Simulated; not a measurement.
## Ba_Li in LiF (Fm-3m), charge +1

Wanted: the geometry of Ba_Li at charge +1 in LiF (Fm-3m), and the states that it brings. We take a cell of 54 host atoms with 1 Li taken out and 1 Ba put in.

Calculated with an electronic-structure code; plane-wave PAW DFT, PBEsol; relaxation and single points of a defect supercell at fixed charge in a uniform background.

## 1. Starting point

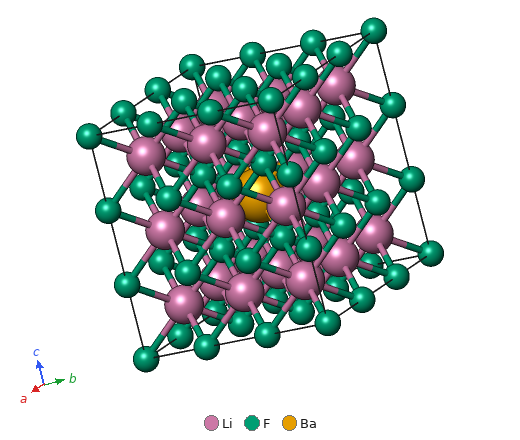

Start, viewed slightly off an axis; lithium pink, fluorine teal, barium orange. Bonds to atoms that aren't drawn are left out. Some periodic images of atoms are drawn too.

The cell holds 54 atoms: 26 Li, 27 F and 1 Ba. Cell: a = 8.499 Å, b = 8.499 Å, c = 8.499 Å, α = 60.0°, β = 60.0°, γ = 60.0°. It derives from LiF (space group Fm-3m). Nearest the centre at fractional (0.667, 0.667, 0.333): Ba51 at 0.00 Å, F28 at 2.00 Å, F34 at 2.00 Å, F32 at 2.00 Å, F44 at 2.00 Å, F46 at 2.00 Å, F50 at 2.00 Å, Li13 at 2.83 Å. The cell carries charge +1.

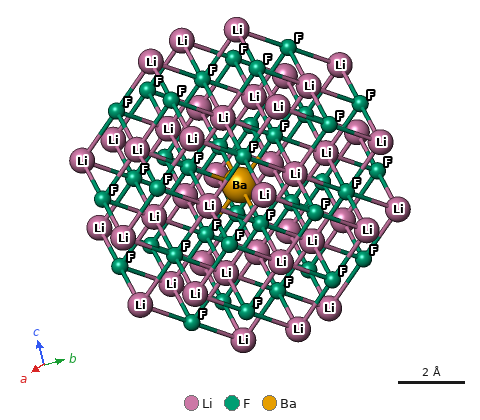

The atoms within 5 Å of the centre.

Coordinates:

```xyz
54
Lattice="0.0000 6.0099 6.0099 6.0099 0.0000 6.0099 6.0099 6.0099 0.0000" Properties=species:S:1:pos:R:3 pbc="T T T"
Li    0.0000    0.0000    0.0000
F     2.0033    2.0033    2.0033
Li    2.0033    2.0033    0.0000
F     4.0066    4.0066    2.0033
Li    4.0066    4.0066    0.0000
F     6.0099    6.0099    2.0033
Li    2.0033    0.0000    2.0033
F     4.0066    2.0033    4.0066
Li    4.0066    2.0033    2.0033
F     6.0099    4.0066    4.0066
Li    6.0099    4.0066    2.0033
F     8.0132    6.0099    4.0066
Li    4.0066    0.0000    4.0066
F     6.0099    2.0033    6.0099
Li    6.0099    2.0033    4.0066
F     8.0132    4.0066    6.0099
Li    8.0132    4.0066    4.0066
F    10.0165    6.0099    6.0099
Li    0.0000    2.0033    2.0033
F     2.0033    4.0066    4.0066
Li    2.0033    4.0066    2.0033
F     4.0066    6.0099    4.0066
Li    4.0066    6.0099    2.0033
F     6.0099    8.0132    4.0066
Li    2.0033    2.0033    4.0066
F     4.0066    4.0066    6.0099
Li    4.0066    4.0066    4.0066
F     6.0099    6.0099    6.0099
Li    6.0099    6.0099    4.0066
F     8.0132    8.0132    6.0099
Li    4.0066    2.0033    6.0099
F     6.0099    4.0066    8.0132
Li    6.0099    4.0066    6.0099
F     8.0132    6.0099    8.0132
Li    8.0132    6.0099    6.0099
F    10.0165    8.0132    8.0132
Li    0.0000    4.0066    4.0066
F     2.0033    6.0099    6.0099
Li    2.0033    6.0099    4.0066
F     4.0066    8.0132    6.0099
Li    4.0066    8.0132    4.0066
F     6.0099   10.0165    6.0099
Li    2.0033    4.0066    6.0099
F     4.0066    6.0099    8.0132
Li    4.0066    6.0099    6.0099
F     6.0099    8.0132    8.0132
Li    6.0099    8.0132    6.0099
F     8.0132   10.0165    8.0132
Li    4.0066    4.0066    8.0132
F     6.0099    6.0099   10.0165
Ba    6.0099    6.0099    8.0132
F     8.0132    8.0132   10.0165
Li    8.0132    8.0132    8.0132
F    10.0165   10.0165   10.0165
```

Screening for the image-charge correction: ε∞ = 2.09, ε0 = 9.46, from a response run on this crystal (DFPT, PBEsol) at that run's own cell.

The cell's shortest repeat is 8.5 Å.

## 2. Relaxing the atoms, PBEsol

Each atom starts 0.05 Å or so off its site in a random direction: a symmetric start keeps its symmetry, and would miss off-centre moves and Jahn–Teller distortions. Forces are taken at one point at (¼, ¼, ¼). The cell holds 1 electron fewer than the neutral one, with a uniform background that keeps it neutral on the whole.

qp1.relax/input.yaml

```yaml
crystal:
  lattice:
    - [0.0, 2.00329385, 2.00329385]
    - [2.00329385, 0.0, 2.00329385]
    - [2.00329385, 2.00329385, 0.0]
  atoms:
    - { symbol: Li, position: [0.0, 0.0, 0.0] }
    - { symbol: F, position: [0.5, 0.5, 0.5] }
  supercell: [3, 3, 3]
  defects: [{ substitution: { at: 50, symbol: Ba } }]
total_charge: 1
basis:
  ecutwfc: 420
  xc_grid: 2
hamiltonian:
  xc: pbesol
  pseudopotentials: { kind: paw, paw: { folder: soft_1 }, xc_functional: pbe }
kpoints:
  mp_grid: { grid: [1, 1, 1], shift: [0.25, 0.25, 0.25] }
scf:
  occupations: { method: fixed }
  max_iter: 60
output:
  forces: true
  charged_corrections: { epsilon: 2.09, static_epsilon: 9.46 }
relax:
  f_tol: 0.02
  max_steps: 80
  random_displacement: { amplitude: 0.05, seed: 7666 }
checkpoint:
  write: "../qp1.relax.run"
  compress: false
  write_wavefunctions: true
  write_every: 100000
```

On the command line:

```console
$ dft run input.yaml --threads 4 --pin off --max-ram 7536MiB --backend cpu --events-out ev --progress --plain --runs-dir out
```

Numbers of over 12 decimals in the logs are rounded to 6 here.

The program printed:

```text
[... repeated set-up lines and file paths are left out, and long positions are rounded to six places ...]
Engine: dft, aarch64-unknown-linux-gnu
Pseudopotentials: kind: paw
Pseudopotential: Li, paw, valence charge 3, recommended cutoff 420 eV (normal), soft_1/Li.paw
Pseudopotential: F, paw, valence charge 7, recommended cutoff 420 eV (normal), soft_1/F.paw
Pseudopotential: Ba, paw, valence charge 10, recommended cutoff 420 eV (normal), soft_1/Ba.paw
Functional definition: PBEsol
  exchange = pbesol_x
  correlation = pbesol_c
Crystal: 54 atoms, lattice volume = 434.138 Å³
Basis set: ecut = 420 eV, 8441 PW (Γ), exchange–correlation on 120×120×120 points (8 copies of the dense FFT grid, shifted against one another)
Bands: 192, of which v1, the nominal top of the filled ones, is band 138 counted from 1 (137 counted from 0)
Symmetry: 1 space group operations
k-points: 1
Non-local potential: Li, projectors of the file, l = 0: 3, l = 1: 2, l = 2: 1
Non-local potential: F, projectors of the file, l = 0: 2, l = 1: 2, l = 2: 1
Non-local potential: Ba, projectors of the file, l = 0: 3, l = 1: 2, l = 2: 2, l = 3: 2
PAW form: soft (Blöchl's): semilocal exchange-correlation on the pseudo side does not see the compensation charge
PAW frozen core: F, regenerated for the run's functional, and the local potential with it (the file was generated under x = pbe(κ = 0.804, μ = 0.219515), c = pbe(β = 0.066725))
PAW frozen core: Ba, regenerated for the run's functional, and the local potential with it (the file was generated under x = pbe(κ = 0.804, μ = 0.219515), c = pbe(β = 0.066725))
PAW one-centre angular grid: Li, 110 points (default); XC on 64 Gauss nodes
PAW one-centre angular grid: F, 110 points (default); XC on 64 Gauss nodes
PAW one-centre angular grid: Ba, 194 points (default); XC on 64 Gauss nodes
Initial density: superposition of atomic densities (chi_scale 0.1, normalization cell, long waves kept (reshape's long-wave potential 0.17 eV rms))
Initial wavefunctions: pseudopotential atomic-orbital guess
Functional: x = pbesol(κ = 0.804, μ = 0.123457), c = pbesol(β = 0.046)
SCF iter   1: F=—  HF=-32836.243699 eV  |F-HF|=—  |Δ(HF+E_count)|=         —  Δρ=7.38e-2  dr2=2.93e1  ethr=3.10e-3  ⟨swp⟩=8.0  Hψ=591  notcnv=0  defer=51
preconditioner: auto → Resta (q_TF=auto, 2.530 Å⁻¹)  ε∞=2.9  [insulator: Δε(μ)=5.712 eV  Ē_g=19.118 eV  n_scr=112 (ndim 8)  ℏωp=26.6 eV  f_vac=0.000  ε∞_Penn≈2.9]
SCF iter   2: F=—  HF=-32831.244910 eV  |F-HF|=—  |Δ(HF+E_count)|=    5.00e0  Δρ=3.81e-2  dr2=6.00e0  ethr=3.10e-3  ⟨swp⟩=4.0  Hψ=323  notcnv=0  defer=50
SCF iter   3: F=—  HF=-32830.801656 eV  |F-HF|=—  |Δ(HF+E_count)|=   4.43e-1  Δρ=1.62e-2  dr2=8.27e-1  ethr=2.17e-3  ⟨swp⟩=7.0  Hψ=297  notcnv=0  defer=51
SCF iter   4: F=—  HF=-32830.680664 eV  |F-HF|=—  |Δ(HF+E_count)|=   1.21e-1  Δρ=3.59e-3  dr2=5.40e-2  ethr=3.00e-4  ⟨swp⟩=4.0  Hψ=288  notcnv=0  defer=52
SCF iter   5: F=—  HF=-32830.694335 eV  |F-HF|=—  |Δ(HF+E_count)|=   1.37e-2  Δρ=1.03e-3  dr2=3.42e-3  ethr=1.96e-5  ⟨swp⟩=6.0  Hψ=220  notcnv=0  defer=52
SCF iter   6: F=—  HF=-32830.695495 eV  |F-HF|=—  |Δ(HF+E_count)|=   1.16e-3  Δρ=5.12e-4  dr2=6.76e-4  ethr=1.24e-6  ⟨swp⟩=2.0  Hψ=315  notcnv=0  defer=52
SCF iter   7: F=—  HF=-32830.695381 eV  |F-HF|=—  |Δ(HF+E_count)|=   1.14e-4  Δρ=1.33e-4  dr2=5.07e-5  ethr=2.45e-7  ⟨swp⟩=2.0  Hψ=255  notcnv=0  defer=52
SCF iter   8: F=-32830.695384 eV  HF=-32830.695385 eV  |F-HF|=4.92e-7  |Δ(HF+E_count)|=   3.67e-6  Δρ=2.75e-5  dr2=3.09e-6  ethr=3.62e-9  ⟨swp⟩=4.0  Hψ=505  notcnv=0
SCF 1 converged in 8 iterations: F = -32830.695384 eV  dr2 = 3.09e-6
  greatest PAW one-centre occupation: 1.000 electrons in one spin orbital (limit 2), on the Li atom at site 24 (counted from 0), in its partial waves of l = 0
relax step   1: F+E_penalty+E_count = -32830.69538427 eV  Δ(F+E_penalty+E_count) = +0.000e0 eV  max|allowed force component| = 1.187e1 eV/Å  Δτ_max = 0.0000 Å  (8 SCF iters, dr2 threshold 1.00e-5 eV, accepted)
[... the SCF cycles and remarks between the steps are left out from here to the last step ...]
relax step   2: F+E_penalty+E_count = -32837.60489418 eV  Δ(F+E_penalty+E_count) = -6.910e0 eV  max|allowed force component| = 3.777e0 eV/Å  Δτ_max = 0.1949 Å  (6 SCF iters, dr2 threshold 1.00e-4 eV, accepted)
relax step   3: F+E_penalty+E_count = -32839.76310382 eV  Δ(F+E_penalty+E_count) = -2.158e0 eV  max|allowed force component| = 4.550e-1 eV/Å  Δτ_max = 0.1476 Å  (6 SCF iters, dr2 threshold 1.00e-4 eV, accepted)
relax step   4: F+E_penalty+E_count = -32839.98793480 eV  Δ(F+E_penalty+E_count) = -2.248e-1 eV  max|allowed force component| = 7.101e-2 eV/Å  Δτ_max = 0.0753 Å  (6 SCF iters, dr2 threshold 1.29e-5 eV, accepted)
SCF iter   1: F=—  HF=-32839.988917 eV  |F-HF|=—  |Δ(HF+E_count)|=         —  Δρ=1.26e-3  dr2=3.12e-3  ethr=1.38e-5  ⟨swp⟩=5.0  Hψ=363  notcnv=0  defer=51
SCF iter   2: F=—  HF=-32839.988890 eV  |F-HF|=—  |Δ(HF+E_count)|=   2.69e-5  Δρ=6.36e-4  dr2=7.70e-4  ethr=1.13e-6  ⟨swp⟩=2.0  Hψ=286  notcnv=0  defer=51
SCF iter   3: F=—  HF=-32839.988995 eV  |F-HF|=—  |Δ(HF+E_count)|=   1.05e-4  Δρ=1.92e-4  dr2=1.00e-4  ethr=2.79e-7  ⟨swp⟩=3.0  Hψ=251  notcnv=0  defer=51
SCF iter   4: F=—  HF=-32839.988977 eV  |F-HF|=—  |Δ(HF+E_count)|=   1.82e-5  Δρ=4.58e-5  dr2=6.72e-6  ethr=3.63e-8  ⟨swp⟩=2.0  Hψ=252  notcnv=0  defer=50
SCF iter   5: F=—  HF=-32839.989405 eV  |F-HF|=—  |Δ(HF+E_count)|=   4.28e-4  Δρ=1.07e-5  dr2=3.15e-7  ethr=2.43e-9  ⟨swp⟩=2.0  Hψ=280  notcnv=0  defer=50
SCF iter   6: F=—  HF=-32839.989405 eV  |F-HF|=—  |Δ(HF+E_count)|=   1.46e-7  Δρ=6.55e-6  dr2=1.02e-7  ethr=3.62e-11  ⟨swp⟩=4.0  Hψ=554  notcnv=0
SCF iter   7: F=-32839.989405 eV  HF=-32839.989405 eV  |F-HF|=6.98e-10  |Δ(HF+E_count)|=   1.35e-8  Δρ=7.22e-7  dr2=1.64e-9  ethr=3.62e-11  ⟨swp⟩=3.0  Hψ=445  notcnv=0
SCF 5 converged in 7 iterations: F = -32839.989405 eV  dr2 = 1.64e-9
relax step   5: F+E_penalty+E_count = -32839.98940537 eV  Δ(F+E_penalty+E_count) = -1.471e-3 eV  max|allowed force component| = 7.722e-3 eV/Å  Δτ_max = 0.0161 Å  (7 SCF iters, accepted)
NSCF: frozen V_eff on 1 k-points
the band table was solved once a step of the walk had ended and its energy, with any forces and stress, was formed, with the checks that follow a solve (938 applications of the Hamiltonian). They found nothing against the state; [...]
SCF converged after 7 iterations
Free energy (F): -32839.989405 eV
Harris-Foulkes:  -32839.989405 eV  (|F-HF|=6.98e-10)
Internal energy: -32839.989405 eV  (E = F + TS)
E sigma→0 (E₀):  -32839.989405 eV
Fermi energy:    2.185707 eV
--- Per-component energies (eV) ---
  E_band       = -2891.741703
  E_kinetic    = 5983.513300
  E_local      = -17347.200317  (includes V_loc(G=0)·N_el)
  E_nonlocal   = 1958.596682
  E_hartree    = 6034.123460
  E_xc         = -2505.937281
  E_vxc        = -3111.882580  (∫ρ·V_xc dr)
  E_paw        = -11055.035274  (= ΣΔE_a)
  E_vpaw       = -2443.041923  (= ΣTr[D̂ρ^β])
  E_aug_tail   = 0.025791  (compensation charges beyond the density's cutoff)
  E_ewald      = -15909.373156
  E_core_change = 1.297389  (= ΣΔE_core)
  E_smearing   = -0.000000  (= −TS)
  E_closure    = -0.000000  (closes the sum)
  E_deformation_potential = 17.022718  (in the stress; not in F)
  Σ components = -32839.989405   (vs F -32839.989405, Δ=0.00e0)
--- Forces (eV/Å), atoms counted from 1 ---
  atom   1  Li    -0.00066365     0.00065471    -0.00039705
  atom   2  F      0.00022377     0.00034264     0.00034066
  [... 25 atoms left out ...]
  atom  28  F      0.00593264     0.00654493     0.00060996
  [... 3 atoms left out ...]
  atom  32  F      0.00535230     0.00047538     0.00517587
  [... 1 atom left out ...]
  atom  34  F     -0.00020648    -0.00471389    -0.00621346
  atom  35  Li    -0.00247326    -0.00059275     0.00262855
  [... 8 atoms left out ...]
  atom  44  F      0.00041979     0.00692197     0.00547876
  [... 1 atom left out ...]
  atom  46  F     -0.00703510    -0.00182594    -0.00772243
  atom  47  Li    -0.00058480    -0.00224548     0.00261839
  [... 2 atoms left out ...]
  atom  50  F     -0.00606386    -0.00603352    -0.00023449
  atom  51  Ba     0.00003868    -0.00249402     0.00107039
  [... 1 atom left out ...]
  atom  53  Li     0.00099215    -0.00098779     0.00079518
  [... 1 atom left out ...]
  max |Σ_I F_I| component: 1.09e-5 eV/Å
--- Charged-cell corrections in eV (Makov–Payne, q = +1.000 e, ε = 9.460) ---
  F (periodic)     = -32839.989405  (uncorrected; the corrections below are reported, never added to it)
  E_corr1          = +0.290309  (monopole, q²α_M/2εL)
  F Makov-Payne    = -32839.699096  (F + E_corr1; no measured alignment; for a localised charge, not one spread in a band: unchecked)
  no potential alignment in this run, which stands beside a crystal: run the host's input off dft write-host-input, and read the two finished runs by dft place-levels (neither reads a slab, a wire or a sheet, whose cell leaves a vacuum)
--- Band table (eV) ---
  k-point 0: bands = ["-38.2956", "-38.2804", "-38.2780", "-38.2773", [... 184 left out ...] "18.2344", "18.6055", "18.6435", "18.6443"]
--- Relaxed structure (5 steps of the walk, 5 accepted, 0 SCFs on fresh bases) ---
  F+E_penalty+E_count = -32839.98940537 eV   max|allowed force component| = 7.722e-3 eV/Å
  atoms:
    - { symbol: Li, position: [0.007915, 0.007194, -0.006541] }
    - { symbol: F, position: [0.166982, 0.166304, 0.167105] }
    [... 25 atoms left out ...]
    - { symbol: F, position: [0.471589, 0.472486, 0.529058] }
    [... 3 atoms left out ...]
    - { symbol: F, position: [0.473446, 0.861208, 0.140241] }
    [... 1 atom left out ...]
    - { symbol: F, position: [0.472857, 0.861199, 0.527195] }
    - { symbol: Li, position: [0.314726, 0.666368, 0.686180] }
    [... 8 atoms left out ...]
    - { symbol: F, position: [0.861852, 0.473007, 0.138785] }
    [... 1 atom left out ...]
    - { symbol: F, position: [0.861821, 0.472608, 0.528498] }
    - { symbol: Li, position: [0.666751, 0.314061, 0.686871] }
    [... 2 atoms left out ...]
    - { symbol: F, position: [0.860039, 0.860670, 0.140243] }
    - { symbol: Ba, position: [0.667235, 0.664589, 0.335194] }
    [... 1 atom left out ...]
    - { symbol: Li, position: [0.667420, 0.666316, 0.686006] }
    [... 1 atom left out ...]
```

Wall time 21 s (4 threads of Arm Neoverse V1, shared host); peak memory 0.84 GiB; 76 s of CPU time.

Step by step:

| step | energy less that of the first step (eV) | largest force component (eV/Å) |
| --- | --- | --- |
| 1 | 0.0000 | 11.8689 |
| 2 | -6.9095 | 3.7775 |
| 3 | -9.0677 | 0.4550 |
| 4 | -9.2926 | 0.0710 |
| 5 | -9.2940 | 0.0077 |

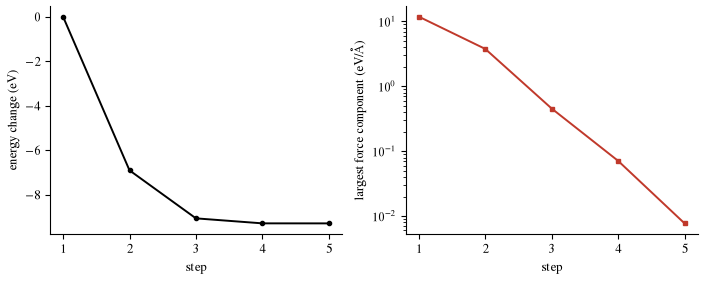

Energy and largest force along the relaxation.

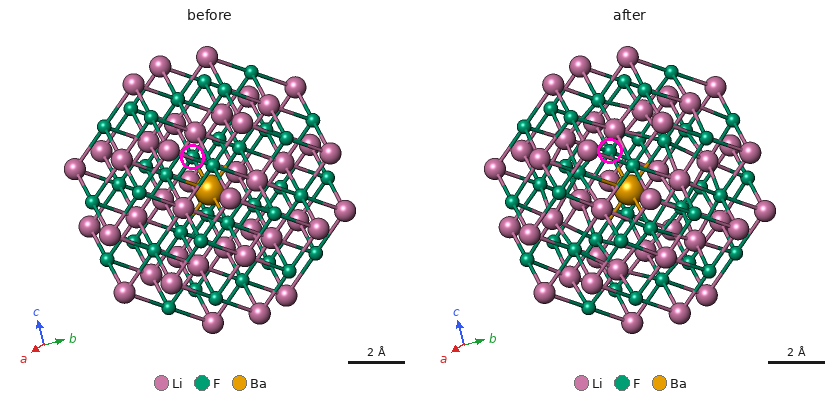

Before and after: the atoms that start within 5 Å of the centre. F28, which moves most, is ringed if it is among them.

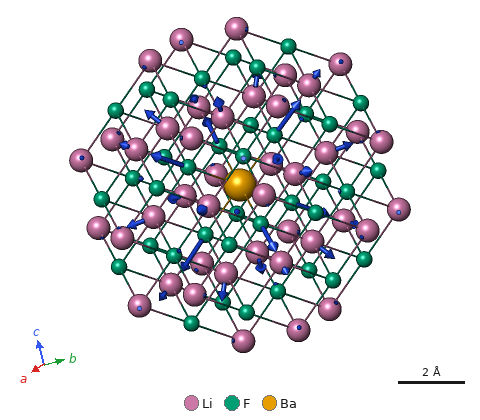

Displacements in the relaxation from the typed sites near the centre, exaggerated, the mean shift taken out; the longest in the cell stands for 0.34 Å.

The atoms that moved most (Å, from the sites as typed, ahead of the random displacement, the mean shift of all atoms taken out):

| atom | dx | dy | dz | length |
| --- | --- | --- | --- | --- |
| F28 | 0.005 | -0.004 | -0.336 | 0.336 |
| F46 | 0.003 | 0.335 | 0.006 | 0.335 |
| F44 | -0.334 | -0.004 | 0.009 | 0.334 |
| F34 | 0.327 | -0.007 | 0.004 | 0.327 |
| F32 | 0.005 | -0.326 | 0.008 | 0.326 |
| F50 | 0.002 | -0.006 | 0.324 | 0.325 |
| Li47 | 0.002 | 0.115 | -0.116 | 0.163 |
| Li45 | -0.114 | -0.002 | -0.115 | 0.162 |

The largest force component ends at 0.0077 eV/Å, within the tolerance of 0.02 eV/Å. The energy fell by 9.29 eV, counted from the randomly displaced start.

Neighbours of Ba51 at the end:

| atom | distance (Å) |
| --- | --- |
| F28 | 2.330 |
| F46 | 2.331 |
| F44 | 2.332 |
| F34 | 2.336 |
| F32 | 2.336 |
| F50 | 2.337 |
| Li47 | 2.984 |
| Li45 | 2.984 |
| Li9 | 2.986 |
| Li35 | 2.990 |
| Li53 | 2.990 |
| Li33 | 2.990 |
| Li15 | 2.992 |
| Li49 | 2.992 |
| Li13 | 2.993 |
| Li21 | 2.997 |

[end of part 1 of 2]

[Logs are printed without paths, hosts, clocks, repeated set-up lines and the standing remarks that a program may print on its own settings, such as how far it seeks lower states.]

[Hosts, paths, dates, database ids (printed as entryN), source tags and the programs' standing remarks are cut or masked in the printed files.]

[A defect's name tells the site on which it was built; relaxed atoms can leave that site.]

[For some hosts the program warned that the k-mesh of the response run may be too coarse for force constants and the static dielectric constant; such warnings are not shown here.]
